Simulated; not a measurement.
Input of the run:

```
crystal:
  lattice:
    - [0.0, 2.7774002886, 2.7774002886]
    - [2.7774002886, 0.0, 2.7774002886]
    - [2.7774002886, 2.7774002886, 0.0]
  atoms:
    - { symbol: Ga, position: [0.0, 0.0, 0.0] }
    - { symbol: Fe, position: [0.75, 0.75, 0.75], spin: 2.73 }
basis:
  ecutwfc: 420
kpoints:
  mp_grid: { grid: [18, 18, 18] }
  band_path:
    path:
      - [[0.0, 0.0, 0.0], [-0.5, -0.5, 0.0], [-0.375, -0.375, 0.25]]
      - [[-0.375, 0.0, 0.375], [0.0, 0.0, 0.0], [0.0, 0.0, 0.5], [-0.5, -0.25, 0.25], [-0.5, -0.5, 0.0]]
    npoints: 14
hamiltonian:
  xc: pbe
scf:
  occupations: { method: gaussian, width: 0.1 }
  n_extra_bands: 6
output:
  forces: true
  stress: true
  eigenvalues: true
  populations: true
  dos: { projected: true, de: 0.02, nscf_kmesh: { grid: [22, 22, 22] } }
  bader: true
  write_density: true
  write_potential: true
  elf: true
  volumetric_format: npy
magnetization:
  spin_polarized: true
checkpoint:
  read: start.run
  write: ck
  compress: false
  write_wavefunctions: false
  write_every: 100000
```

Command:
```bash
dft run input.yaml --threads 1 --pin off --max-ram 2560MiB --backend cpu --events-out ev --progress --plain --runs-dir out
```

What does the calculation give for the electronic structure? The path is Γ–X–U|K–Γ–L–W–X.

A metal: 2 spin-up and 1 spin-down bands cross the Fermi level along this path. The density of states at the Fermi level isn't well fixed here: it changes fast, and within 0.3 eV it runs from 1.2 to 3.5 per eV and cell. By projected weight, the states within 0.3 eV of the Fermi level are Fe (70 %) and Ga (30 %). The two spin channels differ: the cell has a net moment of 2.4 μB, with spin up in the majority.

The structure is an invented one, so it need not be a known or stable phase.

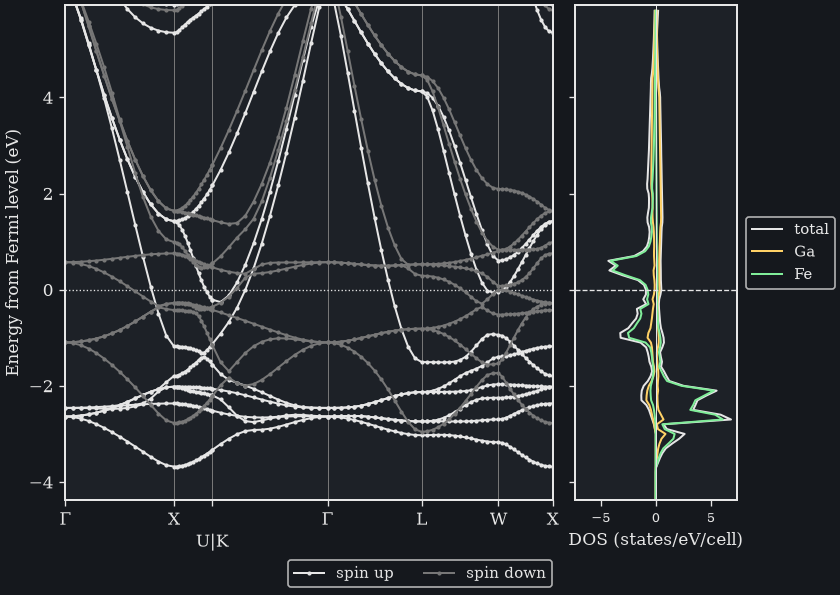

Band structure and density of states. Energies are counted from the Fermi level. The partial curves are projected on Löwdin-orthogonalised atomic shells. Spin-down states are drawn negative.

Run time: the run behind this (2 atoms in its input, 2 SCF iterations) took 81 s on one thread of Arm Neoverse V2, with a peak memory of 0.58 GiB. The host was shared, and the program was a development build.
